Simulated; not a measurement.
# 1T-SnS₂ bilayer: what Al Kα photoemission sees of the valence band

1T-SnS₂ bilayer, with a = 3.639 Å in the plane. Computed with PBEsol (a plane-wave cutoff of 420 eV and 12 × 12 × 1 k-points). Each shell's density of states is weighted with its atomic cross section and its angular factor (linearly polarised light, analyser at 30°) and broadened (Gaussian of 0.45 eV, Lorentzian of 0.2 eV growing by 0.08 eV per eV of depth). Atoms further below the surface count less.

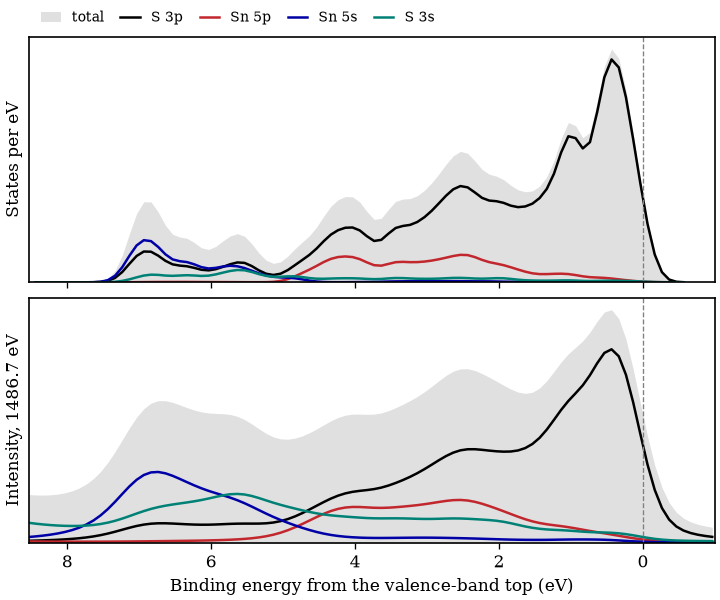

Of the filled states in the plot 74 % are S 3p, but they give 51 % of the intensity that these states yield at 1486.7 eV, since their cross section per electron is small. In the plot the spectrum peaks at 0.4 eV (S 3p, 82 %), 2.4 eV (S 3p, 53 %) and 6.7 eV (Sn 5s, 50 %). Other strong lines lie outside the plot: S 3s at 11.4 eV and Sn 4d at 20.7 eV. Measured levels of such inner shells lie deeper. Spin–orbit coupling, left out here, splits the Sn 4d line. With the lifetime broadening chosen here, their tails reach into the plot and count in the shares.

Kohn–Sham levels stand in for ionisation energies here, which is an approximation. Spin–orbit coupling is left out; with Sn it would split and shift some states.

The run (SCF, states at listed k-points, fields at the nuclei and DOS, PBEsol, SnS2, 6 atoms, k-mesh 12×12×1, cutoff 420 eV) took 5.7 s on 4 threads of Intel Xeon Platinum 8559C (Emerald Rapids), shared host.
